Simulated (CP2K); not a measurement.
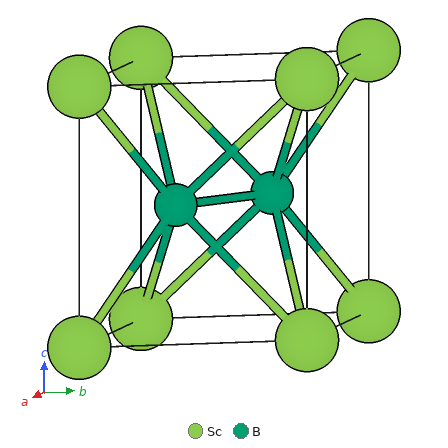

System: ScB₂, space group P6/mmm (No. 191). The picture shows the conventional cell.

Starting cell:
```cif
data_structure
_symmetry_space_group_name_H-M 'P 1'
_symmetry_Int_Tables_number 1
_cell_length_a 3.1500
_cell_length_b 3.1500
_cell_length_c 3.5200
_cell_angle_alpha 90.000
_cell_angle_beta 90.000
_cell_angle_gamma 120.000
_cell_volume 30.25
loop_
_atom_site_label
_atom_site_type_symbol
_atom_site_fract_x
_atom_site_fract_y
_atom_site_fract_z
_atom_site_occupancy
Sc1 Sc 0.00000 0.00000 0.00000 1
B1 B 0.66667 0.33333 0.50000 1
B2 B 0.33333 0.66667 0.50000 1
```

Method: DFT in Gaussian orbitals with a plane-wave density, no spin polarisation; energies at scaled volumes of the given cell, shape and fractions fixed, counted from the fit's minimum, third-order Birch-Murnaghan fit (CP2K 2026.2). Level: PBE.

k mesh 10×10×8; occupations Fermi–Dirac; smearing width 0.05 eV; potentials GTH PBE with UZH TZVP basis; density cutoff 6123 eV; program settings ngrids 4, basis sets Sc TZVP-MOLOPT-PBE-GTH-q11, basis sets B TZVP-MOLOPT-PBE-GTH-q3, cutoff ry 450 Ry, rel cutoff ry 60 Ry.

What does the calculation give for the energy and pressure against volume? The volume takes the values 9.48, 9.68, 9.88, 10.08, 10.28, 10.49, 10.69 Å³/atom.

A third-order Birch–Murnaghan fit gives V0 = 10.01 Å³/atom, B0 = 192 GPa and B′ = 3.6. The energy is 18.60 meV/atom at volume 9.48 Å³/atom and 24.62 meV/atom at 10.69 Å³/atom; the lowest computed point is at volume 10.08 Å³/atom (0.28 meV/atom), and no other minimum shows. The pressure falls from 11.65 GPa at volume 9.48 Å³/atom to −11.09 GPa at 10.69 Å³/atom, and changes sign near 10.01 Å³/atom.

```tsv
volume (Å³/atom)	energy (meV/atom)	pressure (GPa)
9.48	18.60	11.65
9.68	6.98	6.89
9.88	1.07	2.57
10.08	0.28	-1.34
10.28	4.24	-4.91
10.49	12.48	-8.15
10.69	24.62	-11.09
```

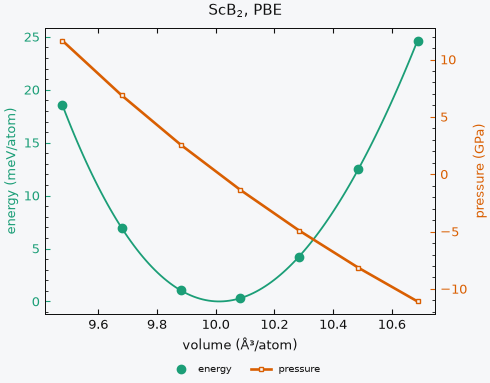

Note: shape and atomic fractions are frozen while scaling, which makes layered, chain and framework solids too stiff.

The PBE equation of state behind this (3 atoms in its input) needed 18 min on one thread of Intel Xeon Platinum 8488C (Sapphire Rapids). The host was shared, so the time is rough.
